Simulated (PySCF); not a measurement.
**From one method to the next for SrCl⁺**

Starting from one script, swap the method and compare what comes out for SrCl⁺.

Method: each script names its method and basis; program: PySCF 2.14.0.

4 further runs of the same task are left out: 2 for a known fault of the program, 2 that didn't finish.

## (1) The starting structure

SrCl⁺: 2 atoms, charge 1, spin multiplicity 1.

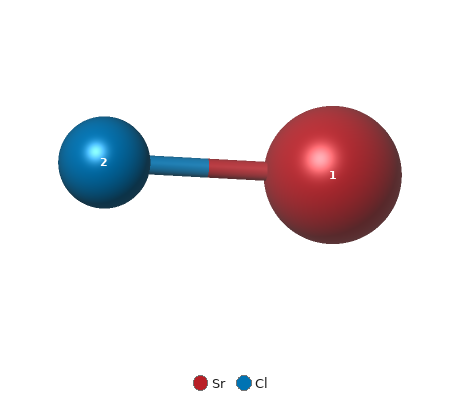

The starting geometry (strontium red, chlorine blue); atoms are numbered from 1 in the order of the file.

## (2) The base run

input.py reads:

```python
from pyscf import gto, scf, mp

mol = gto.M(
    atom='Sr 0 0 0; Cl 0 0 2.456',
    basis='lanl2dz',
    ecp={'Sr': 'lanl2dz', 'Cl': 'lanl2dz'},
    charge=1,
    spin=0,
    verbose=4,
)
mf = scf.UHF(mol)
mf.kernel()
mp.MP2(mf).kernel()
mf.dip_moment()
print('orbital energies (hartree):', [e[max(0, n-3):n+3].round(4) for e, n in zip(mf.mo_energy, mol.nelec)])
```

On the command line:

```
> python input.py
```

Log:

```text
PySCF version 2.14.0

[INPUT] verbose = 4
[INPUT] num. atoms = 2
[INPUT] num. electrons = 16
[INPUT] charge = 1
[INPUT] spin (= nelec alpha-beta = 2S) = 0
[INPUT] symmetry False subgroup None
[INPUT] Mole.unit = angstrom
[INPUT] Symbol           X                Y                Z      unit          X                Y                Z       unit  Magmom
[INPUT]  1 Sr     0.000000000000   0.000000000000   0.000000000000 AA    0.000000000000   0.000000000000   0.000000000000 Bohr   0.0
[INPUT]  2 Cl     0.000000000000   0.000000000000   2.456000000000 AA    0.000000000000   0.000000000000   4.641167361932 Bohr   0.0

nuclear repulsion = 15.0824123633551
number of shells = 9
number of NR pGTOs = 35
number of NR cGTOs = 20
basis = lanl2dz
ecp = {'Sr': 'lanl2dz', 'Cl': 'lanl2dz'}

******** <class 'pyscf.scf.uhf.UHF'> ********
method = UHF
initial guess = minao
damping factor = 0
level_shift factor = 0
DIIS = <class 'pyscf.scf.diis.CDIIS'>
diis_start_cycle = 1
diis_space = 8
diis_damp = 0
SCF conv_tol = 1e-09
SCF conv_tol_grad = None
SCF max_cycles = 50
direct_scf = True
direct_scf_tol = 1e-13
number electrons alpha = 8  beta = 8
Set gradient conv threshold to 3.16228e-05
init E= -44.9475389440995
[... the frontier-level lines of each cycle are left out ...]
cycle= 1 E= -44.5363968105799  delta_E= 0.411  |g|= 0.351  |ddm|=  2.8
cycle= 2 E= -44.6481963641454  delta_E= -0.112  |g|= 0.0675  |ddm|= 0.681
cycle= 3 E= -44.6517885478157  delta_E= -0.00359  |g|= 0.0147  |ddm|= 0.127
cycle= 4 E= -44.6520065990079  delta_E= -0.000218  |g|= 0.00223  |ddm|= 0.0246
cycle= 5 E= -44.6520217646963  delta_E= -1.52e-05  |g|= 0.000434  |ddm|= 0.00836
cycle= 6 E= -44.6520223728892  delta_E= -6.08e-07  |g|= 5.83e-05  |ddm|= 0.00178
cycle= 7 E= -44.6520223844041  delta_E= -1.15e-08  |g|= 1.39e-05  |ddm|= 0.000216
cycle= 8 E= -44.6520223851111  delta_E= -7.07e-10  |g|= 1.53e-06  |ddm|= 7.54e-05
Extra cycle  E= -44.6520223851161  delta_E= -4.93e-12  |g|= 4.99e-07  |ddm|= 4.74e-06
converged SCF energy = -44.6520223851161  <S^2> = -7.1054274e-15  2S+1 = 1

******** <class 'pyscf.mp.ump2.UMP2'> ********
nocc = (np.int64(8), np.int64(8)), nmo = (20, 20)
E(UMP2) = -44.6848614633202  E_corr = -0.0328390782041717
E(SCS-UMP2) = -44.6850000078959  E_corr = -0.0329776227798375
E_corr(same-spin) = -0.0074183896905791
E_corr(oppo-spin) = -0.0254206885135926

WARN: System has nonzero charge 1; the dipole moment is origin-dependent.
Location of origin: [0. 0. 0.]

Dipole moment(X, Y, Z, Debye):  0.00000,  0.00000, -10.47773
orbital energies (hartree): [array([-0.536 , -0.5296, -0.5296, -0.2096, -0.1205, -0.1205]), array([-0.536 , -0.5296, -0.5296, -0.2096, -0.1205, -0.1205])]
```

Wall time 0.76 s (1 thread, shared host).

In short: E(SCF) = -44.652022 Eh, 8 cycles, E(MP2) − E(SCF) = -0.03284 Eh.

The bond length is a typed value, not an optimised one. The dipole of an ion depends on the origin.

## (3) Frequency run

Variant 1 changes step after the SCF: mp2 → frequency.

input.py: that of step 2 with these lines changed.

```diff
@@ -1,2 +1,3 @@
-from pyscf import gto, scf, mp
+from pyscf import gto, scf
+from pyscf.hessian import thermo
 
@@ -12,3 +13,4 @@
 mf.kernel()
-mp.MP2(mf).kernel()
+hess = mf.Hessian().kernel()
+print('wavenumber (cm^-1) =', thermo.harmonic_analysis(mol, hess)['freq_wavenumber'].round(1))
 mf.dip_moment()
```

On the command line:

```
> python input.py
```

Log:

```text
[... 36 set-up lines left out, the same as in an earlier log ...]
init E= -44.9475389440995
[... the frontier-level lines of each cycle are left out ...]
cycle= 1 E= -44.5363968105799  delta_E= 0.411  |g|= 0.351  |ddm|=  2.8
cycle= 2 E= -44.6481963641454  delta_E= -0.112  |g|= 0.0675  |ddm|= 0.681
cycle= 3 E= -44.6517885478157  delta_E= -0.00359  |g|= 0.0147  |ddm|= 0.127
cycle= 4 E= -44.6520065990079  delta_E= -0.000218  |g|= 0.00223  |ddm|= 0.0246
cycle= 5 E= -44.6520217646963  delta_E= -1.52e-05  |g|= 0.000434  |ddm|= 0.00836
cycle= 6 E= -44.6520223728892  delta_E= -6.08e-07  |g|= 5.83e-05  |ddm|= 0.00178
cycle= 7 E= -44.6520223844041  delta_E= -1.15e-08  |g|= 1.39e-05  |ddm|= 0.000216
cycle= 8 E= -44.6520223851111  delta_E= -7.07e-10  |g|= 1.53e-06  |ddm|= 7.54e-05
Extra cycle  E= -44.6520223851161  delta_E= -4.93e-12  |g|= 4.99e-07  |ddm|= 4.74e-06
converged SCF energy = -44.6520223851161  <S^2> = -7.1054274e-15  2S+1 = 1
wavenumber (cm^-1) = [480.4]

WARN: System has nonzero charge 1; the dipole moment is origin-dependent.
Location of origin: [0. 0. 0.]

Dipole moment(X, Y, Z, Debye):  0.00000,  0.00000, -10.47773
orbital energies (hartree): [array([-0.536 , -0.5296, -0.5296, -0.2096, -0.1205, -0.1205]), array([-0.536 , -0.5296, -0.5296, -0.2096, -0.1205, -0.1205])]
```

Wall time 1.3 s (1 thread, shared host).

This run: E(SCF) = -44.652022 Eh (no change), 8 cycles, wavenumbers 480 cm⁻¹.

The bond length is a typed value, not an optimised one, so the wavenumber is not that of the minimum.

## (4) Scan (UKS)

Variant 2 changes functional: none (Hartree–Fock) → scan; SCF type: UHF → UKS; step after the SCF: mp2 → analyze.

input.py: that of step 2 with these lines changed.

```diff
@@ -1,2 +1,2 @@
-from pyscf import gto, scf, mp
+from pyscf import gto, dft
 
@@ -10,5 +10,5 @@
 )
-mf = scf.UHF(mol)
+mf = dft.UKS(mol, xc='scan')
 mf.kernel()
-mp.MP2(mf).kernel()
+mf.mulliken_pop()
 mf.dip_moment()
```

On the command line:

```
> python input.py
```

Log:

```text
[... 20 set-up lines left out, the same as in an earlier log ...]
******** <class 'pyscf.dft.uks.UKS'> ********
method = UKS
[... 13 set-up lines left out, the same as in an earlier log ...]
XC library pyscf.dft.libxc version 7.0.0
    S. Lehtola, C. Steigemann, M. J.T. Oliveira, and M. A.L. Marques.,  SoftwareX 7, 1–5 (2018)
XC functionals = scan
    J. Sun, A. Ruzsinszky, and J. P. Perdew.,  Phys. Rev. Lett. 115, 036402 (2015)
    J. Sun, A. Ruzsinszky, and J. P. Perdew.,  Phys. Rev. Lett. 115, 036402 (2015)
radial grids:
    Treutler-Ahlrichs [JCP 102, 346 (1995); DOI:10.1063/1.469408] (M4) radial grids
[... 1 set-up line left out, the same as in an earlier log ...]
becke partition: Becke, JCP 88, 2547 (1988); DOI:10.1063/1.454033
pruning grids: <function nwchem_prune>
grids dens level: 3
symmetrized grids: False
atomic radii adjust function: <function treutler_atomic_radii_adjust>
small_rho_cutoff = 0
[... 1 set-up line left out, the same as in an earlier log ...]
tot grids = 40792
init E= -44.7348911554191
[... the frontier-level lines of each cycle are left out ...]
cycle= 1 E= -44.7873021305256  delta_E= -0.0524  |g|= 0.769  |ddm|= 3.08
cycle= 2 E= -45.1162485221907  delta_E= -0.329  |g|= 0.357  |ddm|= 1.47
cycle= 3 E= -45.1820750047683  delta_E= -0.0658  |g|= 0.151  |ddm|= 0.638
cycle= 4 E= -45.2007931037789  delta_E= -0.0187  |g|= 0.0293  |ddm|= 0.307
cycle= 5 E= -45.2017097249894  delta_E= -0.000917  |g|= 0.00233  |ddm|= 0.0639
cycle= 6 E= -45.2017137067956  delta_E= -3.98e-06  |g|= 0.00013  |ddm|= 0.00313
cycle= 7 E= -45.2017137227586  delta_E= -1.6e-08  |g|= 1.09e-06  |ddm|= 0.000242
cycle= 8 E= -45.2017137227604  delta_E= -1.76e-12  |g|= 2.85e-08  |ddm|= 3.58e-06
Extra cycle  E= -45.2017137227604  delta_E= -4.26e-14  |g|= 2.82e-08  |ddm|= 1.1e-07
converged SCF energy = -45.2017137227604  <S^2> = -1.0658141e-14  2S+1 = 1
 ** Mulliken pop       alpha | beta **
pop of  0 Sr 4s        0.99877 | 0.99877
pop of  0 Sr 5s        0.04304 | 0.04304
pop of  0 Sr 6s        0.02755 | 0.02755
pop of  0 Sr 4px       1.00045 | 1.00045
pop of  0 Sr 4py       1.00045 | 1.00045
pop of  0 Sr 4pz       1.00203 | 1.00203
pop of  0 Sr 5px       0.03277 | 0.03277
pop of  0 Sr 5py       0.03277 | 0.03277
pop of  0 Sr 5pz      -0.00158 | -0.00158
pop of  0 Sr 6px      -0.00071 | -0.00071
pop of  0 Sr 6py      -0.00071 | -0.00071
pop of  0 Sr 6pz       0.00524 | 0.00524
pop of  1 Cl 3s        0.58416 | 0.58416
pop of  1 Cl 4s        0.41456 | 0.41456
pop of  1 Cl 3px       0.43074 | 0.43074
pop of  1 Cl 3py       0.43074 | 0.43074
pop of  1 Cl 3pz       0.41958 | 0.41958
pop of  1 Cl 4px       0.53676 | 0.53676
pop of  1 Cl 4py       0.53676 | 0.53676
pop of  1 Cl 4pz       0.50665 | 0.50665
In total             8.00000 | 8.00000
 ** Mulliken atomic charges   ( Nelec_alpha | Nelec_beta ) **
charge of  0Sr =      1.71987  (     4.14006      4.14006 )
charge of  1Cl =     -0.71987  (     3.85994      3.85994 )

WARN: System has nonzero charge 1; the dipole moment is origin-dependent.
Location of origin: [0. 0. 0.]

Dipole moment(X, Y, Z, Debye):  0.00000,  0.00000, -9.35937
orbital energies (hartree): [array([-0.3911, -0.3817, -0.3817, -0.2752, -0.1746, -0.1746]), array([-0.3911, -0.3817, -0.3817, -0.2752, -0.1746, -0.1746])]
```

Wall time 1.8 s (1 thread, shared host).

Result: E(SCF) = -45.201714 Eh, 8 cycles.

## (5) Frozen orbitals 1

Variant 3 changes frozen orbitals: none → 1.

input.py: that of step 2 with these lines changed.

```diff
@@ -12,3 +12,3 @@
 mf.kernel()
-mp.MP2(mf).kernel()
+mp.MP2(mf, frozen=1).kernel()
 mf.dip_moment()
```

On the command line:

```
> python input.py
```

Log:

```text
[... 36 set-up lines left out, the same as in an earlier log ...]
init E= -44.9475389440995
[... the frontier-level lines of each cycle are left out ...]
cycle= 1 E= -44.5363968105799  delta_E= 0.411  |g|= 0.351  |ddm|=  2.8
cycle= 2 E= -44.6481963641454  delta_E= -0.112  |g|= 0.0675  |ddm|= 0.681
cycle= 3 E= -44.6517885478157  delta_E= -0.00359  |g|= 0.0147  |ddm|= 0.127
cycle= 4 E= -44.6520065990079  delta_E= -0.000218  |g|= 0.00223  |ddm|= 0.0246
cycle= 5 E= -44.6520217646963  delta_E= -1.52e-05  |g|= 0.000434  |ddm|= 0.00836
cycle= 6 E= -44.6520223728892  delta_E= -6.08e-07  |g|= 5.83e-05  |ddm|= 0.00178
cycle= 7 E= -44.6520223844041  delta_E= -1.15e-08  |g|= 1.39e-05  |ddm|= 0.000216
cycle= 8 E= -44.6520223851111  delta_E= -7.07e-10  |g|= 1.53e-06  |ddm|= 7.54e-05
Extra cycle  E= -44.6520223851161  delta_E= -4.93e-12  |g|= 4.99e-07  |ddm|= 4.74e-06
converged SCF energy = -44.6520223851161  <S^2> = -7.1054274e-15  2S+1 = 1

******** <class 'pyscf.mp.ump2.UMP2'> ********
nocc = (np.int64(7), np.int64(7)), nmo = (19, 19)
frozen orbitals 1
E(UMP2) = -44.6843877310676  E_corr = -0.0323653459515172
E(SCS-UMP2) = -44.6845182228346  E_corr = -0.032495837718557
E_corr(same-spin) = -0.00731835856530414
E_corr(oppo-spin) = -0.025046987386213

WARN: System has nonzero charge 1; the dipole moment is origin-dependent.
Location of origin: [0. 0. 0.]

Dipole moment(X, Y, Z, Debye):  0.00000,  0.00000, -10.47773
orbital energies (hartree): [array([-0.536 , -0.5296, -0.5296, -0.2096, -0.1205, -0.1205]), array([-0.536 , -0.5296, -0.5296, -0.2096, -0.1205, -0.1205])]
```

Run time: 0.72 s. Hardware: 1 thread, shared host.

This run: E(SCF) = -44.652022 Eh (no change), 8 cycles, E(MP2) − E(SCF) = -0.03237 Eh.

## (6) Pbe0 (UKS)

Variant 4 changes functional: none (Hartree–Fock) → pbe0; SCF type: UHF → UKS; step after the SCF: mp2 → analyze.

input.py: that of step 2 with these lines changed.

```diff
@@ -1,2 +1,2 @@
-from pyscf import gto, scf, mp
+from pyscf import gto, dft
 
@@ -10,5 +10,5 @@
 )
-mf = scf.UHF(mol)
+mf = dft.UKS(mol, xc='pbe0')
 mf.kernel()
-mp.MP2(mf).kernel()
+mf.mulliken_pop()
 mf.dip_moment()
```

On the command line:

```
> python input.py
```

Log:

```text
[... 37 set-up lines left out, the same as in an earlier log ...]
XC functionals = pbe0
    C. Adamo and V. Barone.,  J. Chem. Phys. 110, 6158 (1999)
    M. Ernzerhof and G. E. Scuseria.,  J. Chem. Phys. 110, 5029 (1999)
[... 11 set-up lines left out, the same as in an earlier log ...]
init E= -44.8593450239562
[... the frontier-level lines of each cycle are left out ...]
cycle= 1 E= -43.6406444472278  delta_E= 1.22  |g|= 1.33  |ddm|= 3.39
cycle= 2 E= -44.7425884930593  delta_E= -1.1  |g|= 0.805  |ddm|=  2.5
cycle= 3 E= -45.1706182285096  delta_E= -0.428  |g|= 0.0406  |ddm|= 0.951
cycle= 4 E= -45.1734342659834  delta_E= -0.00282  |g|= 0.00767  |ddm|= 0.141
cycle= 5 E= -45.1734710598656  delta_E= -3.68e-05  |g|= 0.000441  |ddm|= 0.0102
cycle= 6 E= -45.1734712967992  delta_E= -2.37e-07  |g|= 0.000137  |ddm|= 0.00135
cycle= 7 E= -45.1734713135186  delta_E= -1.67e-08  |g|= 5.15e-06  |ddm|= 0.000206
cycle= 8 E= -45.1734713135933  delta_E= -7.47e-11  |g|= 1.8e-07  |ddm|= 2.49e-05
Extra cycle  E= -45.1734713135935  delta_E= -1.28e-13  |g|= 4.34e-08  |ddm|= 1.02e-06
converged SCF energy = -45.1734713135935  <S^2> = -7.1054274e-15  2S+1 = 1
 ** Mulliken pop       alpha | beta **
pop of  0 Sr 4s        0.99846 | 0.99846
pop of  0 Sr 5s        0.04508 | 0.04508
pop of  0 Sr 6s        0.02995 | 0.02995
pop of  0 Sr 4px       1.00007 | 1.00007
pop of  0 Sr 4py       1.00007 | 1.00007
pop of  0 Sr 4pz       1.00139 | 1.00139
pop of  0 Sr 5px       0.03285 | 0.03285
pop of  0 Sr 5py       0.03285 | 0.03285
pop of  0 Sr 5pz      -0.00109 | -0.00109
pop of  0 Sr 6px      -0.00093 | -0.00093
pop of  0 Sr 6py      -0.00093 | -0.00093
pop of  0 Sr 6pz       0.00481 | 0.00481
pop of  1 Cl 3s        0.58293 | 0.58293
pop of  1 Cl 4s        0.41523 | 0.41523
pop of  1 Cl 3px       0.43108 | 0.43108
pop of  1 Cl 3py       0.43108 | 0.43108
pop of  1 Cl 3pz       0.41404 | 0.41404
pop of  1 Cl 4px       0.53693 | 0.53693
pop of  1 Cl 4py       0.53693 | 0.53693
pop of  1 Cl 4pz       0.50920 | 0.50920
In total             8.00000 | 8.00000
 ** Mulliken atomic charges   ( Nelec_alpha | Nelec_beta ) **
charge of  0Sr =      1.71486  (     4.14257      4.14257 )
charge of  1Cl =     -0.71486  (     3.85743      3.85743 )

WARN: System has nonzero charge 1; the dipole moment is origin-dependent.
Location of origin: [0. 0. 0.]

Dipole moment(X, Y, Z, Debye):  0.00000,  0.00000, -9.31444
orbital energies (hartree): [array([-0.431 , -0.4214, -0.4214, -0.2775, -0.1759, -0.1759]), array([-0.431 , -0.4214, -0.4214, -0.2775, -0.1759, -0.1759])]
```

It took 1.2 s on 1 thread, shared host.

Result: E(SCF) = -45.173471 Eh, 8 cycles.

(Continued in part 2 of 2.)
